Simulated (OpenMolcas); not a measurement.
# CH4ClGeO (SMILES [CH3][Ge]([OH])[Cl]): a chain of runs, part 4 of 4

OpenMolcas 26.06. The steps go on from the part before.

### Step 6. An energy scan at MC-PDFT[tPBE](3,3)/ANO-R1 (sfX2C, RICD fitting) (run 5)

step5.inp reads:

```
>>> COPY $CurrDir/step2.RasOrb $Project.RasOrb
>>> ForEach K in (1, 2, 3, 4, 5, 6, 7, 8, 9)

&GATEWAY
 Coord = $CurrDir/point$K.xyz
 Basis = ANO-R1
 Group = NoSym
 RICD

&SEWARD

&RASSCF
 FileOrb = $Project.RasOrb
 Spin = 2
 Nactel = 3 0 0
 Inactive = 32
 Ras2 = 3
 OrbListing = Nothing
 OrbAppear = Compact

&MCPDFT
 KSDFT = T:PBE
>>> EndDo
```

Run with:

```bash
$ export MOLCAS_MEM=1860
$ pymolcas step5.inp > step5.log
```

Standard output:

```text
--- Start Module: gateway ---

                                              &GATEWAY

                       available to each process: 1.9 GB of memory, 1 thread

++    Symmetry information:
      ---------------------

                    Character Table for C1

                             E
                    a        1  x, y, xy, Rz, z, xz, Ry, yz, Rx, I
--

++    Basis set information:
      ----------------------

      Basis set label: C.ANO-R...3S2P1D.

      Electronic valence basis set:
      ------------------
      Associated Effective Charge   6.000000 au
      Associated Actual Charge      6.000000 au
      Nuclear Model: Finite nucleus - Gaussian distribution
        Gaussian exponent, Xi/bohr**(-2):  6.80775E+08

      Shell  nPrim  nBasis  Cartesian Spherical Contaminant
         s      12       3        X
         p       7       2        X
         d       3       1                 X

      Basis set label: GE.ANO-R...5S4P3D1F.

      Electronic valence basis set:
      ------------------
      Associated Effective Charge  32.000000 au
      Associated Actual Charge     32.000000 au
      Nuclear Model: Finite nucleus - Gaussian distribution
        Gaussian exponent, Xi/bohr**(-2):  2.52356E+08

      Shell  nPrim  nBasis  Cartesian Spherical Contaminant
         s      20       5        X
         p      15       4        X
         d       9       3                 X
         f       6       1                 X

      Basis set label: O.ANO-R...3S2P1D.

      Electronic valence basis set:
      ------------------
      Associated Effective Charge   8.000000 au
      Associated Actual Charge      8.000000 au
      Nuclear Model: Finite nucleus - Gaussian distribution
        Gaussian exponent, Xi/bohr**(-2):  5.86314E+08

      Shell  nPrim  nBasis  Cartesian Spherical Contaminant
         s      13       3        X
         p       8       2        X
         d       4       1                 X

      Basis set label: CL.ANO-R...4S3P1D.

      Electronic valence basis set:
      ------------------
      Associated Effective Charge  17.000000 au
      Associated Actual Charge     17.000000 au
      Nuclear Model: Finite nucleus - Gaussian distribution
        Gaussian exponent, Xi/bohr**(-2):  3.84638E+08

      Shell  nPrim  nBasis  Cartesian Spherical Contaminant
         s      17       4        X
         p      11       3        X
         d       7       1                 X

      Basis set label: H.ANO-R...2S1P.

      Electronic valence basis set:
      ------------------
      Associated Effective Charge   1.000000 au
      Associated Actual Charge      1.000000 au
      Nuclear Model: Finite nucleus - Gaussian distribution
        Gaussian exponent, Xi/bohr**(-2):  2.12482E+09

      Shell  nPrim  nBasis  Cartesian Spherical Contaminant
         s       7       2        X
         p       4       1        X
--

++    Molecular structure info:
      -------------------------

                    ************************************************
                    **** Cartesian Coordinates / bohr, angstrom ****
                    ************************************************

     Center  Label                x              y              z                     x              y              z
        1      C1               0.391829       2.154613       0.027805              0.207347       1.140172       0.014714
        2      GE2             -0.990506      -1.225351       0.629872             -0.524153      -0.648428       0.333314
        3      O3               1.350398      -2.843282       1.662959              0.714600      -1.504600       0.880000
[... 4 lines of this table left out ...]
        8      H8               1.104734      -4.635876       1.506301              0.584600      -2.453200       0.797100

                    ***************************************
                    *    InterNuclear Distances / bohr    *
                    ***************************************

               1 C1            2 GE2           3 O3            4 CL4           5 H5            6 H6
    1 C1       0.000000
    2 GE2      3.701012        0.000000
    3 O3       5.345235        3.027342        0.000000
    4 CL4      6.377077        4.127653        5.785894        0.000000
    5 H5       2.059217        4.790253        5.796060        8.178520        0.000000
    6 H6       2.062752        4.739370        5.651916        6.540596        3.377148        0.000000
    7 H7       2.057246        4.807659        7.097379        6.705734        3.376953        3.380049
    8 H8       6.986052        4.097540        1.816119        5.785606        7.585404        7.196030

               7 H7            8 H8
    7 H7       0.000000
    8 H8       8.601278        0.000000

                    *******************************************
                    *    InterNuclear Distances / angstrom    *
                    *******************************************

               1 C1            2 GE2           3 O3            4 CL4           5 H5            6 H6
    1 C1       0.000000
    2 GE2      1.958491        0.000000
    3 O3       2.828576        1.602000        0.000000
    4 CL4      3.374604        2.184260        3.061763        0.000000
    5 H5       1.089691        2.534893        3.067143        4.327887        0.000000
    6 H6       1.091562        2.507966        2.990865        3.461134        1.787110        0.000000
    7 H7       1.088647        2.544104        3.755771        3.548522        1.787006        1.788645
    8 H8       3.696859        2.168325        0.961049        3.061611        4.014023        3.807975

[... 150 lines left out ...]
      Convergence after 24 iterations
[... 12 lines left out ...]
      conf/sym  111     Coeff  Weight
[... 14 lines left out ...]
      RASSCF energy for state  1                  -2673.29175489
[... 42 lines left out ...]
      Dipole Moment (debye):
[... 136 lines left out ...]
      Wave function energy weight                0.00
[... 279 lines left out ...]
      Nuclear repulsion energy =  363.26500490
[... 89 lines left out ...]
      printout of CI-coefficients larger than  0.05 for root  1
[... 9 lines left out ...]
      *                                                    Final results                                                     *
[... 19 lines left out ...]
::    RASSCF root number  1 Total energy:  -2673.31178971
[... 110 lines left out ...]
      Spin density orbitals for root   1 are written to the SPDORB.1 file
[... 117 lines left out ...]
      Total MCPDFT energy for state   1                                 -2675.71241296
[... 296 lines left out ...]
      Convergence after 17 iterations
[... 12 lines left out ...]
      conf/sym  111     Coeff  Weight
[... 15 lines left out ...]
      RASSCF energy for state  1                  -2673.30026615
[... 42 lines left out ...]
      Dipole Moment (debye):
[... 136 lines left out ...]
      Wave function energy weight                0.00
[... 279 lines left out ...]
      Nuclear repulsion energy =  343.09340085
[... 89 lines left out ...]
      printout of CI-coefficients larger than  0.05 for root  1
[... 12 lines left out ...]
      *                                                    Final results                                                     *
[... 19 lines left out ...]
::    RASSCF root number  1 Total energy:  -2673.26626513
[... 110 lines left out ...]
      Spin density orbitals for root   1 are written to the SPDORB.1 file
[... 117 lines left out ...]
      Total MCPDFT energy for state   1                                 -2675.66861453
[... 296 lines left out ...]
      Convergence after 24 iterations
[... 12 lines left out ...]
      conf/sym  111     Coeff  Weight
[... 16 lines left out ...]
      RASSCF energy for state  1                  -2673.23166443
[... 42 lines left out ...]
      Dipole Moment (debye):
[... 137 lines left out ...]
      Wave function energy weight                0.00
[... 279 lines left out ...]
      Nuclear repulsion energy =  320.03365771
[... 89 lines left out ...]
      printout of CI-coefficients larger than  0.05 for root  1
[... 9 lines left out ...]
      *                                                    Final results                                                     *
[... 19 lines left out ...]
::    RASSCF root number  1 Total energy:  -2673.23010356
[... 113 lines left out ...]
      Spin density orbitals for root   1 are written to the SPDORB.1 file
[... 117 lines left out ...]
      Total MCPDFT energy for state   1                                 -2675.60451126
[... 296 lines left out ...]
      Convergence after 27 iterations
[... 12 lines left out ...]
      conf/sym  111     Coeff  Weight
[... 14 lines left out ...]
      RASSCF energy for state  1                  -2673.23064079
[... 42 lines left out ...]
      Dipole Moment (debye):
[... 139 lines left out ...]
      Wave function energy weight                0.00
[... 279 lines left out ...]
      Nuclear repulsion energy =  299.54396990
[... 89 lines left out ...]
      printout of CI-coefficients larger than  0.05 for root  1
[... 9 lines left out ...]
      *                                                    Final results                                                     *
[... 19 lines left out ...]
::    RASSCF root number  1 Total energy:  -2673.23013513
[... 113 lines left out ...]
      Spin density orbitals for root   1 are written to the SPDORB.1 file
[... 117 lines left out ...]
      Total MCPDFT energy for state   1                                 -2675.60084083
[... 296 lines left out ...]
      Convergence after 11 iterations
[... 12 lines left out ...]
      conf/sym  111     Coeff  Weight
[... 14 lines left out ...]
      RASSCF energy for state  1                  -2673.22938273
[... 42 lines left out ...]
      Dipole Moment (debye):
[... 56 lines left out ...]
      NBO located      0.998 non-bonded electrons on atom GE2
      NBO located      0.999 non-bonded electrons on atom GE2
      NBO located      0.999 non-bonded electrons on atom GE2
      NBO located      0.999 non-bonded electrons on atom GE2
      NBO located      0.999 non-bonded electrons on atom GE2
      NBO located      1.000 non-bonded electrons on atom GE2
      NBO located      1.000 non-bonded electrons on atom GE2
      NBO located      1.000 non-bonded electrons on atom GE2
      NBO located      1.000 non-bonded electrons on atom GE2
      NBO located      1.000 non-bonded electrons on atom GE2
      NBO located      1.000 non-bonded electrons on atom GE2
      NBO located      1.000 non-bonded electrons on atom GE2
      NBO located      1.000 non-bonded electrons on atom GE2
      NBO located      0.999 non-bonded electrons on atom O3
      NBO located      1.014 non-bonded electrons on atom CL4
      NBO located      0.999 non-bonded electrons on atom CL4
      NBO located      1.000 non-bonded electrons on atom CL4
      NBO located      1.000 non-bonded electrons on atom CL4
      NBO located      1.000 non-bonded electrons on atom CL4
      NBO located      1.000 non-bonded electrons on atom CL4
      The remaining   12.063 electrons are to be considered as diffuse
--

--

      Average orbitals are written to the RASORB file
      Natural orbitals for root   1 are written to the RASORB.1 file
      Spin density orbitals for root   1 are written to the SPDORB.1 file

--- Stop Module: rasscf /rc=_RC_ALL_IS_WELL_ ---
--- Module rasscf spent 3 seconds ---

--- Start Module: mcpdft ---

                                              &MCPDFT

                       available to each process: 1.9 GB of memory, 1 thread

 ###############################################################################
 ###    WARNING: Deprecation warning: KSDF should be replaced                ###
 ###    with FUNC keyword                                                    ###
 ###############################################################################

++    Wave function specifications:
      -----------------------------

      Number of closed shell electrons          64
      Number of electrons in active shells       3
      Max number of holes in RAS1 space          0
      Max nr of electrons in RAS3 space          0
      Number of inactive orbitals               32
      Number of active orbitals                  3
      Number of secondary orbitals              70
      Spin quantum number                      0.5
      State symmetry                             1
      Number of CSFs                             8
      Number of RASSCF root(s) available         1
--

++    Orbital specifications:
      -----------------------

      Symmetry species                           1
                                                 a
      Frozen orbitals                            0
      Inactive orbitals                         32
      Active orbitals                            3
      RAS1 orbitals                              0
      RAS2 orbitals                              3
      RAS3 orbitals                              0
      Secondary orbitals                        70
      Deleted orbitals                           0
      Number of basis functions                105
--

++    MCPDFT specifications:
      ----------------------

      Cholesky decomposition                     On
      Type of calculation                        MC-PDFT
      On-Top Functional                          T:PBE
      Exchange scaling factor                    1.00
      Correlation scaling factor                 1.00
      Wave function energy weight                0.00
--

      Numerical integration parameters
      --------------------------------
      Radial quadrature type:                         MHL
      Size of radial grid:                            75
      Lebedev angular grid:                           29
      Angular grid pruned with the crowding factor:  3.00E+00
                                 and fading factor:  6.00E+00
      Screening threshold for integral computation:   1.00E-11
      Radial quadrature accuracy:                     1.00E-25
      Maximum batch size:                             128
      AO values are stored on disk

++    DFT functional specifications:
      ------------------------------
      Using Libxc version: 6.2.2
      Please cite the following reference:
      S. Lehtola, C. Steigemann, M. J.T. Oliveira, and M. A.L. Marques.,  SoftwareX 7, 1–5 (2018) doi:10.1016/j.softx.2017.11.002

      * Perdew, Burke & Ernzerhof
        - J. P. Perdew, K. Burke, and M. Ernzerhof.,  Phys. Rev. Lett. 77, 3865 (1996) doi:10.1103/PhysRevLett.77.3865
        - J. P. Perdew, K. Burke, and M. Ernzerhof.,  Phys. Rev. Lett. 78, 1396 (1997) doi:10.1103/PhysRevLett.78.1396
      * Perdew, Burke & Ernzerhof
        - J. P. Perdew, K. Burke, and M. Ernzerhof.,  Phys. Rev. Lett. 77, 3865 (1996) doi:10.1103/PhysRevLett.77.3865
        - J. P. Perdew, K. Burke, and M. Ernzerhof.,  Phys. Rev. Lett. 78, 1396 (1997) doi:10.1103/PhysRevLett.78.1396
--
   File JOBOLD not found -- use JOBIPH.
      The MO-coefficients are taken from the file:
      JOBIPH
 Reference MC-SCF energies taken from JOBIPH

++    MC-PDFT RESULTS, STATE 0001
      ---------------------------

      MCSCF reference energy                                            -2673.22938274

      Integrated total density:                                                 67.000
      Integrated alpha density before functional transformation:                34.000
      Integrated  beta density before functional transformation:                33.000
      Integrated alpha density  after functional transformation:                34.467
      Integrated  beta density  after functional transformation:                32.533
      Integrated alpha tau     before functional transformation:                 0.000
      Integrated  beta tau     before functional transformation:                 0.000
      Integrated alpha tau      after functional transformation:                 0.000
      Integrated  beta tau      after functional transformation:                 0.000
      NOTE:
      Densities after transformation are intermediate quantities
      and should not be interpreted as real spin densities

      Exchange energy scaling factor                                          1.000000
      Correlation energy scaling factor                                       1.000000

      Integrated alpha exchange energy                                      -60.970789
      Integrated beta  exchange energy                                      -59.896133
      Integrated  correlation   energy                                       -2.767403

      Nuclear Repulsion energy                                            288.88092618
      CASSCF contribution energy                                        -2551.96545689
      On-top energy                                                      -123.63432508

      Total MCPDFT energy for state   1                                 -2675.59978197
--

::    MCPDFT root number  1 Total energy:  -2675.59978197

--- Stop Module: mcpdft /rc=_RC_ALL_IS_WELL_ ---
--- Module mcpdft spent 1 second ---

>>> END FOREACH

.##################.
.# Happy landing! #.
.##################.

    Timing: Wall=116.08 User=109.00 System=6.93
```

Run time: 1.9 min. Hardware: 1 thread of Intel Xeon 6975P-C (Granite Rapids), shared host; peak memory 0.16 GiB.

The scan, from its lowest point:

| O3–Ge2 (Å) | energy (kJ/mol) |
| --- | --- |
| 1.602 | 54.0 |
| 1.780 | 0.0 |
| 1.958 | 27.7 |
| 2.225 | 115.0 |
| 2.580 | 232.7 |
| 3.025 | 283.3 |
| 3.559 | 289.4 |
| 4.271 | 292.9 |
| 5.339 | 295.7 |

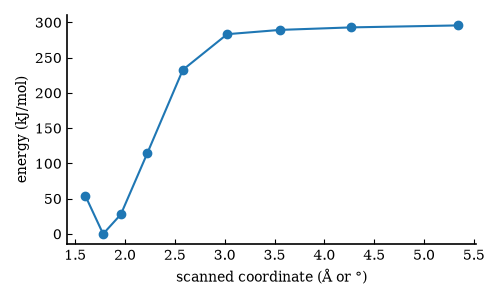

Energy along the scan.

### Step 7. What came out

What follows sums up all 4 parts.

```
                                                   quantity           value
                           run 1, ROHF/ANO-R0: total energy  -2672.67248 Eh
                          run 1, ROHF/ANO-R0: dipole moment          1.75 D
                    run 2, CASSCF(3,3)/ANO-R1: total energy  -2673.31179 Eh
  run 2, CASSCF(3,3)/ANO-R1: dipole moment (CASSCF density)          1.72 D
       run 3, CASPT2(3,3)/ANO-R1: lowest energy of the scan  -2674.23256 Eh
    run 4, SC-NEVPT2(3,3)/ANO-R1: lowest energy of the scan  -2674.22886 Eh
run 5, MC-PDFT[tPBE](3,3)/ANO-R1: lowest energy of the scan  -2675.71241 Eh
```

In words: Mulliken charges (run 1, ROHF/ANO-R0) run from -1.05 on C1 to +0.70 on Ge2; they depend strongly on the basis. The run (run 3, CASPT2(3,3)/ANO-R1) may have ended on a state above the lowest. The run (run 4, SC-NEVPT2(3,3)/ANO-R1) may have ended on a state above the lowest. The run (run 5, MC-PDFT[tPBE](3,3)/ANO-R1) may have ended on a state above the lowest.
